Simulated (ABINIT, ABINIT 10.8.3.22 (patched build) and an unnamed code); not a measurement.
## Do two plane-wave codes agree on H (Cmce)?

Wanted: a cross-check of GW on H (Cmce) between programs and kinds of potentials.

Method: PBEsol and many-body steps on it, plane waves, in ABINIT 10.8.3.22 (patched build) and the unnamed code.

### 1. Starting point

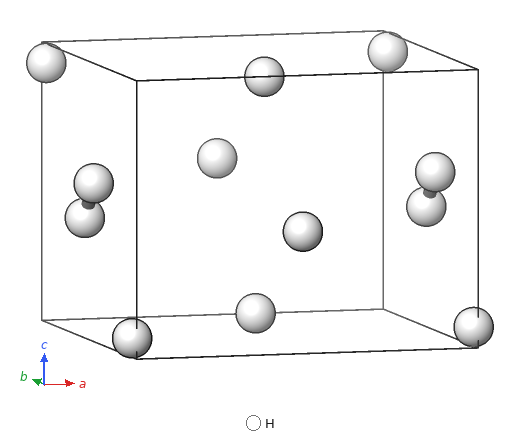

Start, viewed slightly off an axis; hydrogen white. This picture shows the conventional cell, with its axes. Bonds to atoms that aren't drawn are left out. Some periodic images of atoms are drawn too.

The cell and positions are those that the Materials Project relaxed with its own functionals (PBE, PBE+U or r2SCAN), kept fixed.

### 2. Empty states on the mesh, 4×4×2 mesh, 100 bands

This step: ABINIT 10.8.3.22 (patched build); DFT, PBEsol, plane waves, norm-conserving pseudopotentials.

The sums over transitions need many empty states on a uniform mesh; this step solves for them.

Input file run.abi:

```
acell 3*1.0 Angstrom
rprim 
  2.623481379900 -2.566904816800 0.000000000000
  2.623481379900 2.566904816800 0.000000000000
  0.000000000000 0.000000000000 4.141818000000
ntypat 1
znucl 1
natom 4
typat 1 1 1 1
xred 
  0.953295630000 0.046704370000 0.068508890000
  0.453295630000 0.546704370000 0.431491110000
  0.546704370000 0.453295630000 0.568508890000
  0.046704370000 0.953295630000 0.931491110000
pp_dirpath "pseudos"
pseudos "H.upf"
ecut 32
ngkpt 4 4 2
nshiftk 1
shiftk 0 0 0
kptopt 1
chksymbreak 0
iscf -2
irdden 1
istwfk *1
nband 100
nbdbuf 8
tolwfr 1e-09
nstep 60
prtvol 0
indata_prefix "in"
outdata_prefix "out"
tmpdata_prefix "tmp"
```

Command:

```
> abinit run.abi > log
```

Numbers of over 12 decimals in the logs are rounded to 6 here.

The log of the run:

```text
.Version 10.8.3.22 of ABINIT. v10.8.2 released Aug 2026.

 Symmetries : space group Cm c a (# 64); Bravais oC (1-face-center ortho.)
[... echo of the input left out ...]
== DATASET  1 ==================================================================
-   mpi_nproc: 1, omp_nthreads: -1 (-1 if OMP is not activated)

--- !DatasetInfo
iteration_state: {dtset: 1, }
dimensions: {natom: 4, nkpt: 14, mband: 100, nsppol: 1, nspinor: 1, nspden: 1, mpw: 3296, }
cutoff_energies: {ecut:  32.0, pawecutdg:  -1.0, }
[...]
2.30167    2.64961    2.67612    2.69557    2.72770    2.73142    2.75282    2.75976
   2.76439    2.76479    2.76503    2.93181    2.94303    2.97151    2.97408    3.01650
   3.03267    3.03570    3.04147    3.08274
 prteigrs : prtvol=0 or 1, do not print more k-points.

== END DATASET(S) ==============================================================
================================================================================

 -outvars: echo values of variables after computation  --------
            nband         100
             nkpt          14
          spgroup          64
 [... the other variables as echoed above ...]

 Calculation completed.
```

It took 75 s on 1 MPI rank of Intel Xeon Platinum 8375C at 2.90GHz (Ice Lake), shared host; peak memory 0.13 GiB.

This step gave:

* gap: 9.148 eV
* k of the valence top: 0, 0, 0
* k of the conduction bottom: 0.5, 0, 0.5
* least direct gap: 9.771 eV
* k points computed: 14
* lowest point of the top converged band, above the valence top: 80.5990 eV

On this mesh the gap is 9.148 eV.

The density comes from a self-consistent run that is not shown.

### 3. Screening, 4×4×2 mesh, 38 bands, screening to 114.3 eV

The RPA dielectric matrix is built and inverted for each q.

This step: RPA screening on PBEsol, plane waves, norm-conserving pseudopotentials.

Changes to run.abi since step 2:

```diff
@@ -22,10 +22,11 @@
 chksymbreak 0
-iscf -2
-irdden 1
 istwfk *1
-nband 100
-nbdbuf 8
-tolwfr 1e-09
-nstep 60
-prtvol 0
+occopt 1
+irdwfk 1
+optdriver 3
+nband 38
+ecuteps 4.2
+inclvkb 2
+awtr 1
+symchi 1
 indata_prefix "in"
```

Command:

```
> abinit run.abi > log
```

The log of the run:

```text
.Version 10.8.3.22 of ABINIT. v10.8.2 released Aug 2026.

 Symmetries : space group Cm c a (# 64); Bravais oC (1-face-center ortho.)
[... echo of the input left out ...]
== DATASET  1 ==================================================================
-   mpi_nproc: 1, omp_nthreads: -1 (-1 if OMP is not activated)

--- !DatasetInfo
iteration_state: {dtset: 1, }
dimensions: {natom: 4, nkpt: 14, mband: 38, nsppol: 1, nspinor: 1, nspden: 1, mpw: 3296, }
cutoff_energies: {ecut:  32.0, pawecutdg:  -1.0, }
electrons: {nelect:   4.00000000E+00, charge:   0.00000000E+00, occopt:   1.00000000E+00, tsmear:   1.00000000E-02, }

 SCREENING: Calculation of the susceptibility and dielectric matrices

 Based on a program developped by R.W. Godby, V. Olevano, G. Onida, and L. Reining.
 Incorporated in ABINIT by V. Olevano, G.-M. Rignanese, and M. Torrent.
.Using double precision arithmetic ; gwpc =  8

[... cell and pseudopotentials left out ...]
--------------------------------------------------------------------------------

 ==== K-mesh for the wavefunctions ====
 Number of points in the irreducible wedge :    14
[... list of points left out ...]
 Together with  8 symmetry operations and time-reversal symmetry
 yields    32 points in the full Brillouin Zone.

 ==== Q-mesh for the screening function ====
 Number of points in the irreducible wedge :    14
[... list of points left out ...]
 Together with  8 symmetry operations and time-reversal symmetry
 yields    32 points in the full Brillouin Zone.

 setmesh: FFT mesh size selected  =    30x   30x   30
          total number of points  =        27000

 vcoul_init : cutoff-mode = AUXILIARY_FUNCTION
 q-points for optical limit:   1
     1)      0.000010    0.000020    0.000030

- screening: taking advantage of time-reversal symmetry
- Maximum band index for partially occupied states nbvw = 2
- Remaining bands to be divided among processors   nbcw = 36
- Number of bands treated by each node ~36

 Number of electrons calculated from density =    4.0000; Expected =    4.0000
 average of density, n =  0.010626
 r_s =    2.8218
 omega_plasma =    9.9434 [eV]

 calculating chi0 at frequencies [eV] :
  1    0.000000E+00    0.000000E+00
  2    0.000000E+00    9.943354E+00

--------------------------------------------------------------------------------
  q-point number  1        q = ( 0.000000, 0.000000, 0.000000) [r.l.u.]
--------------------------------------------------------------------------------
[... chi0 elements left out ...]
 For q-point:  0.000010 0.000020 0.000030
  dielectric constant =   1.3815
  dielectric constant without local fields =   1.5012

  Average fulfillment of the sum rule on Im[epsilon] for q-point    1 :     74.68  [%]
[... wings left out ...]
  q-point number  2        q = ( 0.250000, 0.000000, 0.000000) [r.l.u.]
--------------------------------------------------------------------------------
[... chi0 elements left out ...]
  Average fulfillment of the sum rule on Im[epsilon] for q-point    2 :     88.05  [%]

 [... 12 further q-points ...]
```

Elapsed: 10 s, on 1 MPI rank; peak memory 0.3 GiB.

This step gave:

```
ε∞ with local fields, on this mesh, along the program's q direction : 1.381
the same without local fields                                       : 1.501
plasma frequency                                                    : 9.943 eV
plane waves in the screening matrix                                 : 155
```

Local fields lower ε∞ by 8 %. On a Γ-centred mesh this coarse the value itself is usually too large, while a short band sum pulls it down.

### 4. ABINIT, norm-conserving, Godby-Needs plasmon pole

The self-energy is evaluated for the states that the input lists, and the levels follow from it, in one-shot runs by the linearised quasiparticle equation.

This step: G0W0 on PBEsol, plane waves, norm-conserving pseudopotentials.

Changes to run.abi since step 3:

```diff
@@ -25,8 +25,17 @@
 irdwfk 1
-optdriver 3
+optdriver 4
 nband 38
+gwcalctyp 0
+ecutsigx 32
+symsigma 1
+nkptgw 2
+kptgw 
+  0.0000000000 0.0000000000 0.0000000000
+  0.5000000000 0.0000000000 0.5000000000
+bdgw 
+  1 4
+  1 4
 ecuteps 4.2
-inclvkb 2
-awtr 1
-symchi 1
+irdscr 1
+ppmodel 1
 indata_prefix "in"
```

Command:

```
> abinit run.abi > log
```

The log of the run:

```text
.Version 10.8.3.22 of ABINIT. v10.8.2 released Aug 2026.

 Symmetries : space group Cm c a (# 64); Bravais oC (1-face-center ortho.)
[... echo of the input left out ...]
== DATASET  1 ==================================================================
-   mpi_nproc: 1, omp_nthreads: -1 (-1 if OMP is not activated)

--- !DatasetInfo
iteration_state: {dtset: 1, }
dimensions: {natom: 4, nkpt: 14, mband: 38, nsppol: 1, nspinor: 1, nspden: 1, mpw: 3296, }
cutoff_energies: {ecut:  32.0, pawecutdg:  -1.0, }
electrons: {nelect:   4.00000000E+00, charge:   0.00000000E+00, occopt:   1.00000000E+00, tsmear:   1.00000000E-02, }

 SIGMA: Calculation of the GW corrections

 Based on a program developped by R.W. Godby, V. Olevano, G. Onida, and L. Reining.
 Incorporated in ABINIT by V. Olevano, G.-M. Rignanese, and M. Torrent.
.Using double precision arithmetic ; gwpc =  8

[... cell and pseudopotentials left out ...]
--------------------------------------------------------------------------------

 ==== K-mesh for the wavefunctions ====
 Number of points in the irreducible wedge :    14
[... list of points left out ...]
 Together with  8 symmetry operations and time-reversal symmetry
 yields    32 points in the full Brillouin Zone.

 ==== Q-mesh for screening function ====
 Number of points in the irreducible wedge :    14
[... list of points left out ...]
 Together with  8 symmetry operations and time-reversal symmetry
 yields    32 points in the full Brillouin Zone.

 vcoul_init : cutoff-mode = AUXILIARY_FUNCTION
 q-points for optical limit:   1
     1)      0.000010    0.000020    0.000030
 setmesh: FFT mesh size selected  =    36x   36x   40
          total number of points  =        51840

 Number of electrons calculated from density =    4.0000; Expected =    4.0000
 average of density, n =  0.010626
 r_s =    2.8218
 omega_plasma =    9.9434 [eV]

 === KS Band Gaps ===
  >>>> For spin  1
   Minimum direct gap =   9.7715 [eV], located at k-point      :   0.5000  0.0000  0.5000
   Fundamental gap    =   9.1479 [eV], Top of valence bands at :   0.0000  0.0000  0.0000
                                       Bottom of conduction at :   0.5000  0.0000  0.5000
 SIGMA fundamental parameters:
 PLASMON POLE MODEL  1
 number of plane-waves for SigmaX                 3251
 number of plane-waves for SigmaC and W            155
 number of plane-waves for wavefunctions          3251
 number of bands                                    38
 number of independent spin polarizations            1
 number of spinorial components                      1
 number of k-points in IBZ                          14
 number of q-points in IBZ                          14
 number of symmetry operations                       8
 number of k-points in BZ                           32
 number of q-points in BZ                           32
 number of frequencies for dSigma/dE                 9
 frequency step for dSigma/dE [eV]                0.25
 number of omega for Sigma on real axis              0
 max omega for Sigma on real axis  [eV]           0.00
 zcut for avoiding poles [eV]                     0.10

 EPSILON^-1 parameters (SCR file):
 dimension of the eps^-1 matrix on file            155
 dimension of the eps^-1 matrix used               155
 number of plane-waves for wavefunctions          3251
 number of bands                                    38
 number of q-points in IBZ                          14
 number of frequencies                               2
 number of real frequencies                          1
 number of imag frequencies                          1

 matrix elements of self-energy operator (all in [eV])

 Perturbative Calculation

--- !SelfEnergy_ee
iteration_state: {dtset: 1, }
kpoint     : [   0.000,    0.000,    0.000, ]
spin       : 1
KS_gap     :   11.299
QP_gap     :   17.658
Delta_QP_KS:    6.359
data: !SigmaeeData |
     Band     E0 <VxcDFT>   SigX SigC(E0)      Z dSigC/dE  Sig(E)    E-E0       E
        1 -10.164 -10.554 -16.615   1.232   0.858  -0.166 -14.696  -4.142 -14.306
        2  -8.345 -12.528 -18.089   1.156   0.861  -0.161 -16.321  -3.793 -12.139
        3   2.953  -6.473  -2.230  -1.430   0.912  -0.096  -3.907   2.566   5.519
        4   4.260  -6.867  -3.237  -1.473   0.905  -0.105  -4.915   1.951   6.211

--- !SelfEnergy_ee
iteration_state: {dtset: 1, }
kpoint     : [   0.500,    0.000,    0.500, ]
spin       : 1
KS_gap     :    9.771
QP_gap     :   15.660
Delta_QP_KS:    5.888
data: !SigmaeeData |
     Band     E0 <VxcDFT>   SigX SigC(E0)      Z dSigC/dE  Sig(E)    E-E0       E
        1  -8.969 -11.881 -17.638   1.189   0.860  -0.163 -15.808  -3.927 -12.896
        2  -8.969 -11.881 -17.638   1.189   0.860  -0.163 -15.808  -3.927 -12.896
        3   0.802  -5.191  -1.695  -1.366   0.921  -0.086  -3.230   1.961   2.763
        4   0.802  -5.191  -1.695  -1.366   0.921  -0.086  -3.230   1.961   2.763

== END DATASET(S) ==============================================================
================================================================================

 -outvars: echo values of variables after computation  --------
           etotal      0.0000000000E+00
            nband          38
             nkpt          14
          spgroup          64
 [... the other variables as echoed above ...]

 Calculation completed.
```

Elapsed: 7.8 s, on 1 MPI rank; peak memory 0.32 GiB.

Numbers from this step:

| Property | Result |
| --- | --- |
| G0W0 gap on the points computed | 14.90 eV |
| starting gap on the mesh | 9.148 eV |
| k of the valence top | 0, 0, 0 |
| k of the conduction bottom | 0.5, 0, 0.5 |
| Z at the valence top | 0.861 |
| Z at the conduction bottom | 0.921 |
| least direct G0W0 gap on the computed points | 15.66 eV |

The gap on the mesh goes from 9.15 eV to 14.90 eV, a correction of +5.75 eV.

### 5. Screening, 4×4×2 mesh, 38 bands, screening to 114.3 eV

This step: RPA screening on PBEsol, plane waves, norm-conserving pseudopotentials.

Changes to run.abi since step 4:

```diff
@@ -25,17 +25,14 @@
 irdwfk 1
-optdriver 4
+optdriver 3
 nband 38
-gwcalctyp 0
-ecutsigx 32
-symsigma 1
-nkptgw 2
-kptgw 
-  0.0000000000 0.0000000000 0.0000000000
-  0.5000000000 0.0000000000 0.5000000000
-bdgw 
-  1 4
-  1 4
 ecuteps 4.2
-irdscr 1
-ppmodel 1
+inclvkb 2
+awtr 1
+symchi 1
+gwcalctyp 2
+nfreqre 16
+freqremax 40 eV
+nfreqim 8
+spmeth 1
+nomegasf 120
 indata_prefix "in"
```

Command:

```
> abinit run.abi > log
```

The log of the run:

```text
.Version 10.8.3.22 of ABINIT. v10.8.2 released Aug 2026.

 Symmetries : space group Cm c a (# 64); Bravais oC (1-face-center ortho.)
[... echo of the input left out ...]
== DATASET  1 ==================================================================
-   mpi_nproc: 1, omp_nthreads: -1 (-1 if OMP is not activated)

--- !DatasetInfo
iteration_state: {dtset: 1, }
dimensions: {natom: 4, nkpt: 14, mband: 38, nsppol: 1, nspinor: 1, nspden: 1, mpw: 3296, }
cutoff_energies: {ecut:  32.0, pawecutdg:  -1.0, }
electrons: {nelect:   4.00000000E+00, charge:   0.00000000E+00, occopt:   1.00000000E+00, tsmear:   1.00000000E-02, }

 SCREENING: Calculation of the susceptibility and dielectric matrices

 Based on a program developped by R.W. Godby, V. Olevano, G. Onida, and L. Reining.
 Incorporated in ABINIT by V. Olevano, G.-M. Rignanese, and M. Torrent.
.Using double precision arithmetic ; gwpc =  8

[... cell and pseudopotentials left out ...]
--------------------------------------------------------------------------------

 ==== K-mesh for the wavefunctions ====
 Number of points in the irreducible wedge :    14
[... list of points left out ...]
 Together with  8 symmetry operations and time-reversal symmetry
 yields    32 points in the full Brillouin Zone.

 ==== Q-mesh for the screening function ====
 Number of points in the irreducible wedge :    14
[... list of points left out ...]
 Together with  8 symmetry operations and time-reversal symmetry
 yields    32 points in the full Brillouin Zone.

 setmesh: FFT mesh size selected  =    30x   30x   30
          total number of points  =        27000

 vcoul_init : cutoff-mode = AUXILIARY_FUNCTION
 q-points for optical limit:   1
     1)      0.000010    0.000020    0.000030

- screening: taking advantage of time-reversal symmetry
- Maximum band index for partially occupied states nbvw = 2
- Remaining bands to be divided among processors   nbcw = 36
- Number of bands treated by each node ~36

 Number of electrons calculated from density =    4.0000; Expected =    4.0000
 average of density, n =  0.010626
 r_s =    2.8218
 omega_plasma =    9.9434 [eV]

 calculating chi0 at frequencies [eV] :
  1    0.000000E+00    0.000000E+00
  2    2.666667E+00    0.000000E+00
  3    5.333333E+00    0.000000E+00
[...]
23    0.000000E+00    2.532399E+01
 24    0.000000E+00    3.565646E+01

--------------------------------------------------------------------------------
  q-point number  1        q = ( 0.000000, 0.000000, 0.000000) [r.l.u.]
--------------------------------------------------------------------------------
[... chi0 elements left out ...]
  [... further frequencies ...]

 No. of calculated frequencies >  15, stop printing
 For q-point:  0.000010 0.000020 0.000030
  dielectric constant =   1.3816
  dielectric constant without local fields =   1.5014

  Average fulfillment of the sum rule on Im[epsilon] for q-point    1 :     74.68  [%]
[... wings left out ...]
  q-point number  2        q = ( 0.250000, 0.000000, 0.000000) [r.l.u.]
--------------------------------------------------------------------------------
[... chi0 elements left out ...]
  [... further frequencies ...]

 No. of calculated frequencies >  15, stop printing
  Average fulfillment of the sum rule on Im[epsilon] for q-point    2 :     88.05  [%]

 [... 12 further q-points ...]
```

The job ended after 14 s (1 MPI rank; peak memory 0.36 GiB).

Numbers from this step:

```yaml
eps_infinity_with_local_fields_on_this_mesh_along_the_program_s_q_direction: 1.382
the_same_without_local_fields: 1.501
plasma_frequency: 9.943 eV
plane_waves_in_the_screening_matrix: 155
```

(Continued in part 2 of 2.)

[Paths, hosts, dates, memory and timing lines, banners, echoed tables and standing remarks are left out of the program output.]

[Logs are printed without paths, hosts, clocks, repeated set-up lines and the standing remarks that a program may print on its own settings, such as how far it seeks lower states.]

[Runs of the session that timed out or met a known fault of the program may be left out.]

[Hosts, paths, dates, database ids (printed as entryN), source tags and the programs' standing remarks are cut or masked in the printed files.]

[G0W0 gaps are taken among the corrected bands and points alone; a level outside them can change the order at an edge.]

[Where the unnamed code stands beside ABINIT at settings called matched, ABINIT's density can come from a denser mesh and the files from another edition; pairs whose starting gaps differed by over 0.03 eV were left out, so agreement reads better than it is.]
